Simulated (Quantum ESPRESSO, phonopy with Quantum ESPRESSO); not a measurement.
## MgS (Niningerite): heat capacity C_V against temperature, fitted and tested on a withheld row

System: MgS (Niningerite), 1 Mg and 1 S in the cell, space group Fm-3m. Cell as run: a = 3.629, b = 3.629, c = 3.629 Å, angles 60.0, 60.0, 60.0°, 2 atoms.

Method: DFT LDA, scalar-relativistic, plane waves, PseudoDojo norm-conserving pseudopotentials (Quantum ESPRESSO 7.5). Settings shared by all rows: cutoff 84 Ry, 6×6×6 k-mesh, fixed occupations, 2×2×2 q-mesh, acoustic sum rule “simple”, DOS mesh 15×15×15. These are harmonic frequencies at zero temperature: anharmonic shifts and linewidths and thermal expansion are left out. The q mesh stands for a supercell only 7.3 Å across, so branches between the solved wavevectors are rough.

Harmonic thermodynamic functions per atom, summed over the density of states scaled to three modes an atom; melting is ignored.

The table, with one value held back:

| temperature (K) | heat capacity C_V (J/mol-atom/K) |
| --- | --- |
| 0 | 0.00 |
| 50 | 2.98 |
| 100 | 11.40 |
| 200 | 19.80 |
| 300 | 22.42 |
| 400 | ? |
| 500 | 23.98 |
| 600 | 24.27 |
| 700 | 24.45 |
| 800 | 24.56 |
| 900 | 24.64 |
| 1000 | 24.70 |

**Question.** What heat capacity C_V should the row at temperature = 400 K hold? Fit a suitable law to the other rows.

**Law.** At high temperature the harmonic heat capacity approaches 3R as C_V = 3R (1 − Θ²/20T² + b/T⁴), a parabola in 1/T², with Θ the second-moment Debye temperature. Only rows above 0.85 × 3R are used. In symbols, C_V = c0 + c1 w + c2 w², w = 10⁴/T², with heat capacity C_V in J/mol-atom/K.

**Fit.** Least squares on 7 rows gives c0 = 24.9464, c1 = -24.9072 and c2 = 19.5241.

| temperature (K) | w | computed | fit | computed − fit |
| --- | --- | --- | --- | --- |
| 300 | 0.11111 | 22.42 | 22.420 | 0.000 |
| 500 | 0.04 | 23.98 | 23.981 | -0.001 |
| 600 | 0.027778 | 24.27 | 24.270 | 0.000 |
| 700 | 0.020408 | 24.45 | 24.446 | 0.004 |
| 800 | 0.015625 | 24.56 | 24.562 | -0.002 |
| 900 | 0.012346 | 24.64 | 24.642 | -0.002 |
| 1000 | 0.01 | 24.70 | 24.699 | 0.001 |

The intercept, 24.95, stands against 3R = 24.94 J/(mol K). From the linear term, Θ = √(−20 × 10⁴ c1 / c0) = 447 K.

**Prediction.** At temperature = 400 K, w = 0.0625, so the law predicts 23.466 J/mol-atom/K. The computed value is 23.47 J/mol-atom/K, within one unit of its last digit of the prediction. The row lies between fitted rows, so this is an interpolation. The miss is of the size of the rounding of the printed values.

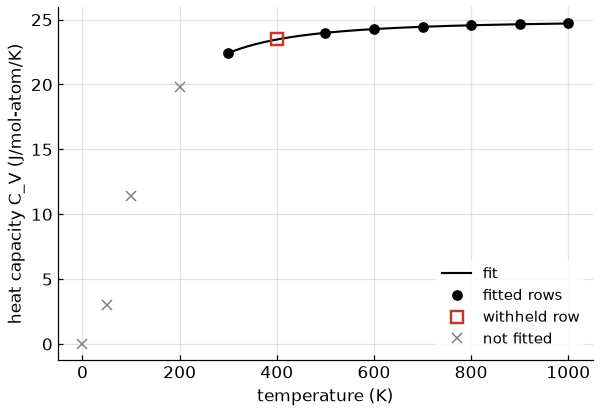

The rows, the fitted law and the withheld row.

Wall times in the study that this comes from, which may hold more runs than are used here (LDA, MgS, 2 atoms, k-mesh 6×6×6, cutoff 84 Ry), on shared hosts:

| program | run | q-mesh | hardware | wall time |
| --- | --- | --- | --- | --- |
| Quantum ESPRESSO's pw.x | SCF | – | 2 MPI ranks of Intel Xeon Platinum 8375C at 2.90GHz (Ice Lake) | 5.5 s |
| Quantum ESPRESSO's ph.x | phonons by linear response | 2×2×2 | 2 MPI ranks of Intel Xeon Platinum 8375C at 2.90GHz (Ice Lake) | 4.8 min |
| Quantum ESPRESSO's matdyn.x | phonon density of states | 2×2×2 | 1 thread of Intel Xeon Platinum 8375C at 2.90GHz (Ice Lake) | 4.2 s |

Each time is that of one step. Some steps read the files of earlier runs, which need not all be listed here.

[Hosts, paths, dates, database ids (printed as entryN), source tags and the programs' standing remarks are cut or masked in the printed files.]
